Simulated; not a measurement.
Run report: Th2NiC2, density-of-states calculation (part 1 of 2)

System: Th2NiC2 (5 atoms in the cell).
Method: DFT PBE+U by linear response, scalar-relativistic, plane waves, PAW, spin-polarised.

The structure derives from a Materials Project entry. It belongs to a series of runs on one base structure; here: U by linear-response. Figures and captions count atoms from 1; the log counts them from 0 in places.

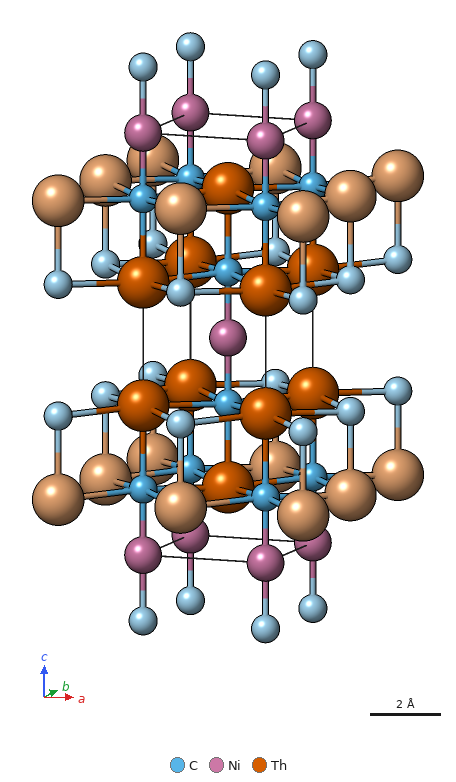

**Figure 1.** The input geometry (ball-and-stick view of the cell 2 times as large as that of the calculation, set on its symmetry axes, seen slightly off an axis; neighbours outside the cell are drawn fainter). Near neighbours in the crystal (not all of them lie inside the picture): C has 1 Ni at 1.92 Å and 5 Th at 2.44 to 2.67 Å; Ni has 2 C at 1.92 Å; Th has 5 C at 2.44 to 2.67 Å.

Input
```yaml
crystal:
  lattice:
    - [-1.8858624775, 1.8858624775, 6.1497243535]
    - [1.8858624775, -1.8858624775, 6.1497243535]
    - [1.8858624775, 1.8858624775, -6.1497243535]
  atoms:
    - { symbol: C, position: [0.1559349484, 0.1559349484, 0.0] }
    - { symbol: C, position: [0.8440650516, 0.8440650516, 0.0] }
    - { symbol: Ni, position: [0.0, 0.0, 0.0], spin: 0.8 }
    - { symbol: Th, position: [0.3539909907, 0.3539909907, 0.0] }
    - { symbol: Th, position: [0.6460090093, 0.6460090093, 0.0] }
basis:
  ecutwfc: 420
  ecutrho_ratio: 4
kpoints:
  mp_grid: { grid: [10, 10, 10] }
hamiltonian:
  xc: pbe
  hubbard:
    sites: [{ species: Th, l: f, u_eff: linear-response }]
    lr: { qmesh: [2, 2, 2] }
scf:
  occupations: { method: gaussian, width: 0.05 }
output:
  forces: true
  stress: true
  eigenvalues: true
  populations: true
  hubbard: { sites: [{ species: Th, l: f }] }
  dos: { projected: true, de: 0.02 }
  write_density: true
  write_potential: true
  elf: true
  volumetric_format: npy
magnetization:
  spin_polarized: true
```

Run as:
```bash
dft run input.yaml --threads 8 --pin off --max-ram 12288MiB --backend cpu --events-out ev --progress --plain --runs-dir out
```

Log
```
Warning: output.stress: scf.convergence.dr2_threshold = 1e-7 eV (the SCF's general default) is looser than the 5e-10 eV advised for a printed stress (1e-10 eV for each atom of the cell: 5). What an SCF threshold leaves in a stress goes as its square root, and in the free energy as the threshold itself, and one threshold admits the most on a small cell: of the crystals measured, under no hybrid functional and no lock of the moments, on runs that ended without the residual-converged pass, on stresses that held no estimate of that error, the worst erred by over 100 MPa in a component at 1e-7 eV an atom and by under 5 at 1e-10. Set scf.convergence.dr2_threshold to 5e-10 eV or tighter. The threshold is an SCF's pass mark: one that does not reach it within its budget of iterations ends unconverged, or closes short of it on a stop that the run arms, and scf.convergence.dr2_threshold's page says what that costs each kind of run
basis.fft_grid_basis auto: the FFT boxes are laid along the combinations [[1, -1, 0], [0, 1, 0], [1, 0, 1]] of the cell's own vectors, 5.334, 6.703 and 3.772 Å long. The dense box has 36×45×27 points. Along the cell's own vectors, as sized, it would have 45×45×45, 2.08 times as many. Of the 16 symmetry operations that the crystal satisfies within crystal.symmetry.tolerance (time reversal apart; of a slab, those that keep its plane) the dense box along the cell's own vectors carries 16, and the one as laid loses 14 of those. basis.fft_grid_basis: typed keeps the cell's own vectors: state it where this run's energies or levels are differenced outside the engine with another run's, or held beside a run that keeps those vectors. Those combinations have planes normal to reciprocal vector 3, as the cell's own vectors have. Each planar average written beside output.write_density, output.write_potential has a row for each plane of the box: 27. The volumetric files lie along those combinations, not along the cell's own vectors: a cube or XSF file states them, and fields.json those of NumPy files.
C: projections on atomic orbitals take those of the free atom [He] 2s2 2p2, of charge +0.00 (hamiltonian.pseudopotentials.projection_atoms); the dataset's partial waves leave at most 3.7e-9 of an orbital's norm unspanned inside its sphere
Ni: projections on atomic orbitals take those of the free atom [Ne] 3s2 3p6 3d8 4s2, of charge +0.00 (hamiltonian.pseudopotentials.projection_atoms); the dataset's partial waves leave at most 1.6e-6 of an orbital's norm unspanned inside its sphere
Th: projections on atomic orbitals take those of the free atom [Xe 4f14 5d10] 5f0 6s2 6p6 6d2 7s2, of charge +0.00 (hamiltonian.pseudopotentials.projection_atoms); the dataset's partial waves leave at most 9.8e-5 of an orbital's norm unspanned inside its sphere
Engine: dft, aarch64-unknown-linux-gnu
Pseudopotentials: kind: paw
Pseudopotential: C, paw, valence charge 4, recommended cutoff 420 eV (normal), C.paw
Pseudopotential: Ni, paw, valence charge 18, recommended cutoff 420 eV (normal), Ni.paw
Pseudopotential: Th, paw, valence charge 12, recommended cutoff 420 eV (normal), Th.paw
Functional definition: PBE
  parameter kappa = 0.804
  parameter beta = 0.06672455060314922
  exchange = pbe_x(kappa = kappa, mu = beta*pi^2/3)
  correlation = pbe_c(beta = beta)
davidson cushion auto → on  (block headroom 5 < Hubbard manifold empty extent 14; pin scf.eigensolver.cushion to override)
LR-U cycle 1: input U_eff = [0.000, 0.000] eV
Crystal: 5 atoms, lattice volume = 87.485 Å³
Basis set: ecut = 420 eV, 1697 PW (Γ), FFT grids on a1−a2, a2, a1+a3, exchange–correlation on 72×90×54 points (8 copies of the dense FFT grid, shifted against one another)
Bands: 31, of which v1, the nominal top of the filled ones, is band 25 counted from 1 (24 counted from 0)
Symmetry: 16 space group operations
Space group: I4/mmm (ITA 139), of the structure as read, at distance tolerance 4.4e-5 Å
Magnetic group: BNS 139.531 (UNI 1191), of the structure as read, at distance tolerance 4.4e-5 Å
k-points: 102 of 1000
Non-local potential: C, projectors of the file, l = 0: 2, l = 1: 2, l = 2: 1
Non-local potential: Ni, projectors of the file, l = 0: 3, l = 1: 2, l = 2: 3, l = 3: 1
Non-local potential: Th, projectors of the file, l = 0: 3, l = 1: 2, l = 2: 2, l = 3: 3
PAW form: soft (Blöchl's): semilocal exchange-correlation on the pseudo side does not see the compensation charge
PAW one-centre angular grid: C, 110 points (default); XC on 64 Gauss nodes
PAW one-centre angular grid: Ni, 590 points (default); XC on 64 Gauss nodes
PAW one-centre angular grid: Th, 590 points (default); XC on 64 Gauss nodes
Initial density: superposition of atomic densities (chi_scale 0.1, normalization cell, long waves kept (reshape's long-wave potential 0.02 eV rms))
Starting moments: Σ|m| = 0.8 μB on 1 of 5 sites
Initial wavefunctions: pseudopotential atomic-orbital guess
Functional: x = pbe(κ = 0.804, μ = 0.2195149727645171), c = pbe(β = 0.06672455060314922)
iter 1 solved again at ethr=9.69e-2 eV; its pass at ethr=1.00e-1 eV (dr2=4.85e1 eV) is discarded
SCF iter   1: F=—  HF=-32814.302960 eV  |F-HF|=—  |Δ(HF+E_count)|=         —  Δρ=1.25e-1 (↑9.66e-2 ↓1.25e-1)  dr2=4.82e1  dr2_m=2.12e-1  M=0.925 μB ∫|m|=1.214 μB  β_m=1.00  ethr=9.69e-2  ⟨swp⟩=2.0  Hψ=35252  notcnv=0
preconditioner: auto → Kerker (q_TF=auto, 2.485 Å⁻¹)  [metal: Δε(μ)=0.004 eV  Ē_g=9.621 eV  σ=0.050 eV  W_gap=0.04  n_scr=24 (ndim 8)  ℏωp=24.5 eV  f_vac=0.000  D(μ)=5.51/eV (n_scr^D=54)]
spin=Collinear: Kerker preconditioning applied to the charge; magnetization (m = ρ↑ − ρ↓) channel mixes plain (no charge-response kernel on spin).
SCF iter   2: F=—  HF=-32814.574006 eV  |F-HF|=—  |Δ(HF+E_count)|=   2.71e-1  Δρ=1.52e-1 (↑6.12e-2 ↓1.52e-1)  dr2=2.84e1  dr2_m=1.88e0  M=0.017 μB ∫|m|=0.223 μB  β_m=0.30  ethr=9.63e-2  ⟨swp⟩=3.5  Hψ=15281  notcnv=0
SCF iter   3: F=—  HF=-32811.111822 eV  |F-HF|=—  |Δ(HF+E_count)|=    3.46e0  Δρ=5.49e-2 (↑1.93e-2 ↓5.49e-2)  dr2=4.72e0  dr2_m=5.67e-1  M=0.107 μB ∫|m|=0.389 μB  β_m=0.30  ethr=5.69e-2  ⟨swp⟩=3.0  Hψ=14518  notcnv=0
SCF iter   4: F=—  HF=-32811.639227 eV  |F-HF|=—  |Δ(HF+E_count)|=   5.27e-1  Δρ=7.63e-2 (↑7.63e-2 ↓6.14e-2)  dr2=1.43e1  dr2_m=4.73e-2  M=0.301 μB ∫|m|=0.624 μB  β_m=0.30  ethr=9.45e-3  ⟨swp⟩=4.9  Hψ=20593  notcnv=0  defer=1
SCF iter   5: F=—  HF=-32810.877567 eV  |F-HF|=—  |Δ(HF+E_count)|=   7.62e-1  Δρ=2.79e-2 (↑1.40e-2 ↓2.79e-2)  dr2=4.92e-1  dr2_m=2.77e-1  M=0.108 μB ∫|m|=0.323 μB  β_m=0.30  ethr=9.45e-3  ⟨swp⟩=3.4  Hψ=15237  notcnv=0
SCF iter   6: F=—  HF=-32810.937647 eV  |F-HF|=—  |Δ(HF+E_count)|=   6.01e-2  Δρ=2.15e-2 (↑1.23e-2 ↓2.15e-2)  dr2=5.94e-1  dr2_m=1.56e-1  M=0.105 μB ∫|m|=0.298 μB  β_m=0.30  ethr=9.83e-4  ⟨swp⟩=5.1  Hψ=20168  notcnv=0
SCF iter   7: F=—  HF=-32810.841043 eV  |F-HF|=—  |Δ(HF+E_count)|=   9.66e-2  Δρ=1.44e-2 (↑8.33e-3 ↓1.44e-2)  dr2=6.48e-2  dr2_m=9.79e-2  M=0.096 μB ∫|m|=0.263 μB  β_m=0.30  ethr=9.83e-4  ⟨swp⟩=3.5  Hψ=16067  notcnv=0
SCF iter   8: F=—  HF=-32810.856196 eV  |F-HF|=—  |Δ(HF+E_count)|=   1.52e-2  Δρ=1.13e-2 (↑7.50e-3 ↓1.13e-2)  dr2=5.34e-2  dr2_m=6.42e-2  M=0.088 μB ∫|m|=0.228 μB  β_m=0.30  ethr=1.30e-4  ⟨swp⟩=5.3  Hψ=21757  notcnv=0
Mixer restart at iter 8: flushing history
spin-set hold released at iteration 8 (site moments contracting): the magnetisation degrees of freedom join the quasi-Newton model from the next iteration; the mixer history was flushed
SCF iter   9: F=—  HF=-32810.853664 eV  |F-HF|=—  |Δ(HF+E_count)|=   2.53e-3  Δρ=9.90e-3 (↑9.90e-3 ↓4.64e-3)  dr2=3.08e-2  dr2_m=4.01e-2  M=0.081 μB ∫|m|=0.206 μB  β_m=0.53  ethr=1.07e-4  ⟨swp⟩=3.0  Hψ=14648  notcnv=0
SCF iter  10: F=—  HF=-32810.860962 eV  |F-HF|=—  |Δ(HF+E_count)|=   7.30e-3  Δρ=1.05e-2 (↑6.31e-4 ↓1.05e-2)  dr2=7.38e-2  dr2_m=2.29e-2  M=0.060 μB ∫|m|=0.158 μB  β_m=0.64  ethr=6.17e-5  ⟨swp⟩=4.2  Hψ=18575  notcnv=0
iter 11 solved again at ethr=7.61e-7 eV; its pass at ethr=6.17e-5 eV (dr2=3.81e-4 eV) is discarded
SCF iter  11: F=—  HF=-32810.858868 eV  |F-HF|=—  |Δ(HF+E_count)|=   2.09e-3  Δρ=2.26e-3 (↑2.26e-3 ↓1.11e-3)  dr2=9.01e-4  dr2_m=2.26e-3  M=0.031 μB ∫|m|=0.083 μB  β_m=0.73  ethr=7.61e-7  ⟨swp⟩=5.4  Hψ=34588  notcnv=0
eigensolver tolerance schedule calibrated: the retry pair's looser diagonalisation under-reported the residual by θ = 0.58 (0.30/decade); ethr = c·dr2/N_el runs at the constant in force after the calibration composes with the one it found (an armed cap, an earlier calibration), c = 1.1e-2
SCF iter  12: F=—  HF=-32810.859604 eV  |F-HF|=—  |Δ(HF+E_count)|=   7.36e-4  Δρ=5.81e-4 (↑3.60e-4 ↓5.81e-4)  dr2=4.69e-4  dr2_m=6.22e-5  M=0.009 μB ∫|m|=0.029 μB  β_m=0.87  ethr=1.97e-7  ⟨swp⟩=6.1  Hψ=22175  notcnv=0
SCF iter  13: F=—  HF=-32810.859667 eV  |F-HF|=—  |Δ(HF+E_count)|=   6.23e-5  Δρ=4.08e-4 (↑1.68e-4 ↓4.08e-4)  dr2=2.15e-4  dr2_m=1.76e-5  M=0.005 μB ∫|m|=0.014 μB  β_m=0.93  ethr=1.02e-7  ⟨swp⟩=4.9  Hψ=18471  notcnv=0
SCF iter  14: F=—  HF=-32810.859671 eV  |F-HF|=—  |Δ(HF+E_count)|=   4.63e-6  Δρ=1.46e-4 (↑1.46e-4 ↓9.78e-5)  dr2=4.10e-5  dr2_m=1.06e-6  M=0.001 μB ∫|m|=0.003 μB  β_m=0.97  ethr=4.69e-8  ⟨swp⟩=4.9  Hψ=18524  notcnv=0
SCF iter  15: F=—  HF=-32810.859670 eV  |F-HF|=—  |Δ(HF+E_count)|=   9.47e-7  Δρ=4.87e-5 (↑4.38e-5 ↓4.87e-5)  dr2=5.32e-6  dr2_m=7.74e-8  M=0.000 μB ∫|m|=0.001 μB  β_m=0.79  ethr=8.94e-9  ⟨swp⟩=3.9  Hψ=15997  notcnv=0
SCF iter  16: F=—  HF=-32810.859670 eV  |F-HF|=—  |Δ(HF+E_count)|=   2.12e-7  Δρ=2.46e-5 (↑2.46e-5 ↓1.14e-5)  dr2=9.72e-7  dr2_m=4.20e-8  M=-0.000 μB ∫|m|=0.000 μB  β_m=0.89  ethr=1.16e-9  ⟨swp⟩=5.1  Hψ=21170  notcnv=0
SCF iter  17: F=—  HF=-32810.859670 eV  |F-HF|=—  |Δ(HF+E_count)|=   3.23e-8  Δρ=9.48e-6 (↑9.48e-6 ↓7.14e-6)  dr2=2.06e-7  dr2_m=1.74e-9  M=0.000 μB ∫|m|=0.000 μB  β_m=0.79  ethr=2.12e-10  ⟨swp⟩=3.6  Hψ=15487  notcnv=0
SCF iter  18: F=—  HF=-32810.859670 eV  |F-HF|=—  |Δ(HF+E_count)|=   1.00e-8  Δρ=6.75e-7 (↑3.93e-7 ↓6.75e-7)  dr2=8.12e-10  dr2_m=4.65e-11  M=0.000 μB ∫|m|=0.000 μB  β_m=0.87  ethr=4.49e-11  ⟨swp⟩=4.8  Hψ=17895  notcnv=0
SCF iter  19: F=—  HF=-32810.859670 eV  |F-HF|=—  |Δ(HF+E_count)|=  3.93e-10  Δρ=3.93e-7 (↑3.93e-7 ↓3.63e-7)  dr2=4.65e-10  dr2_m=5.16e-12  M=-0.000 μB ∫|m|=0.000 μB  β_m=0.93  ethr=2.18e-12 (applied; sched 1.00e-12)  ⟨swp⟩=4.5  Hψ=20292  notcnv=0
SCF iter  20: F=—  HF=-32810.859670 eV  |F-HF|=—  |Δ(HF+E_count)|=    0.00e0  Δρ=5.31e-8 (↑5.31e-8 ↓4.43e-8)  dr2=1.03e-11  dr2_m=2.50e-13  M=0.000 μB ∫|m|=0.000 μB  β_m=0.91  ethr=1.27e-12 (applied; sched 1.00e-12)  ⟨swp⟩=2.1  Hψ=12887  notcnv=0
SCF iter  21: F=-32810.859670 eV  HF=-32810.859670 eV  |F-HF|=2.91e-11  |Δ(HF+E_count)|=  7.28e-12  Δρ=6.27e-8 (↑6.27e-8 ↓5.52e-8)  dr2=8.59e-12  dr2_m=2.61e-13  M=-0.000 μB ∫|m|=0.000 μB  ethr=1.25e-12 (applied; sched 1.00e-12)  ⟨swp⟩=2.0  Hψ=12874  notcnv=0
WARN: the starting moments were not kept: the SCF closed with an absolute magnetisation of 2.7e-6 μB, where they sum to 0.8 μB in size (1 site). That is at most 0.1 of that sum. Measured as dr2_m measures the in/out step, that magnetisation stands 2.0e-12 eV from none, at or under the dr2_threshold of 1.0e-11 eV: it is no larger than a step whose dr2_m would equal this threshold. The system may hold no moment; this SCF shows only that its start led to no more than that. To try another start: raise the starting moments (crystal.atoms[].spin, magnetization.per_species, magnetization.initial_magnetization, or on a non-collinear deck that types none of these the spinor_matrix: blocks that start its atoms; where the total moment is fixed, keep their sum and leave initial_magnetization as it is; typed ones take the place of any that the run laid by itself, positive ones on a crystal's lanthanoids without a Hubbard term where scf.initial_density.shell_occupations: [] is typed) or, if the notice of its spin-set hold's release reads "site moments contracting" or "site moments show no strong build", lengthen the hold (scf.mixing.spin_hold: { on: { confirm: 4 } }). Each may lead to a state that holds a moment.
SCF 1 converged in 21 iterations: F = -32810.859670 eV  dr2 = 8.59e-12
  greatest PAW one-centre occupation: 1.000 electrons in one spin orbital (limit 2), on the Ni atom at site 2 (counted from 0), in its partial waves of l = 1
LR-U reference ψ shed before the perturbed-orbit SCFs — 0.16 GiB of wavefunction and exchange-operator storage released
NSCF: frozen V_eff on 102 k-points
NSCF: frozen V_eff on 564 k-points
DFPT response loops at q = (0, -0.5, 0) (fractional): preconditioner auto → Kerker (q_TF=auto, 2.485 Å⁻¹) (partly filled bands, converged f_vac=0.000); β = 1.00, the filter's whole step (`scf.mixing.beta` (0.30) is not read by the response loops under this deck's `scf.mixing.preconditioner`; to damp them name `kerker` or `kerker_dos`, under which they read `scf.mixing.beta`, and type it under 1.00, their step now; both keys bind the ground state too); Broyden in place of MSR1
NSCF: frozen V_eff on 342 k-points
DFPT response loops at q = (0, 0, -0.5) (fractional): mixed as the last ones told, above
NSCF: frozen V_eff on 102 k-points
DFPT response loops at q = (0, 0, 0) (fractional): mixed as the last ones told, above
NSCF: frozen V_eff on 204 k-points
DFPT response loops at q = (-0.5, -0.5, -0.5) (fractional): mixed as the last ones told, above
LR-U cycle 1: largest |computed − input| of the U and V asked for = 2.2636 eV
LR-U result after 1 cycle(s), on the 2×2×2 q mesh at shift [0, 0, 0]:
  orbit [3, 4]: n₀ = 0.5544, χ₀ = -0.2195 eV⁻¹, χ = -0.1466 eV⁻¹, U = 2.264 eV (written back: yes)
  q = [0.0000, 0.0000, 0.0000], weight 0.1250: sites [3] shifted on 102 pairs of k-points with 31 bands, 8 passes, the loops' stops and last bands leave some 5.1e-5 eV⁻¹ in χ
  q = [0.0000, 0.0000, -0.5000], weight 0.2500: sites [3] shifted on 171 pairs of k-points with 31 bands, 6 passes, the loops' stops and last bands leave some 6.7e-5 eV⁻¹ in χ
  q = [0.0000, -0.5000, 0.0000], weight 0.5000: sites [3] shifted on 282 pairs of k-points with 31 bands, 6 passes, the loops' stops and last bands leave some 6.5e-5 eV⁻¹ in χ
  q = [-0.5000, -0.5000, -0.5000], weight 0.1250: sites [3] shifted on 102 pairs of k-points with 31 bands, 8 passes, the loops' stops and last bands leave some 5.3e-5 eV⁻¹ in χ
```

The run behind this (5 atoms in its input) needed 3 min of wall time on 8 threads of Arm Neoverse V1. The host was shared, so the time is rough. The program was a development build.
